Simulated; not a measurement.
# Density of states of TaC

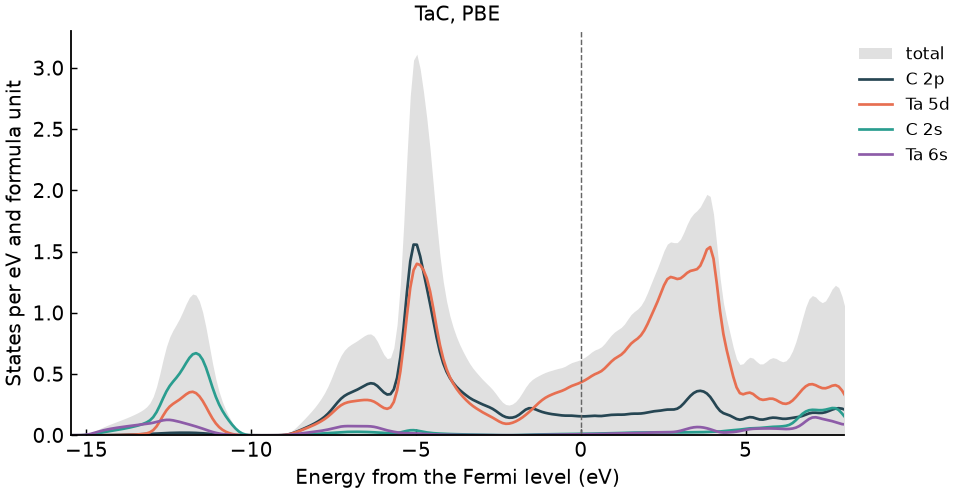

TaC (space group Fm3̄m, No. 225), with a = 4.446 Å. Calculated with the PBE functional and spin–orbit coupling (a plane-wave cutoff of 420 eV and 14 × 14 × 14 k-points); the density of states was taken on 26 × 26 × 26 k-points. The curves are smoothed (Gaussian, σ = 0.18 eV). Zero is the Fermi level.

At the Fermi level lie 0.62 states per eV and formula unit, mostly Ta 5d (71 %) with C 2p (24 %). That is read off the smoothed curve; the run's unsmoothed value, 0.71, hangs more on the mesh. From the Fermi level filled states run without a break down to −8.8 eV; the lowest 1 eV of this range is a mix of C 2p (43 %), Ta 5d (38 %) and Ta 6s (13 %).

Measured cost: 45 s on 2 threads of Arm Neoverse V2, shared host (SCF, bands and DOS, PBE, spin-orbit, TaC, 2 atoms, k-mesh 14×14×14, cutoff 420 eV, dense mesh 26×26×26).
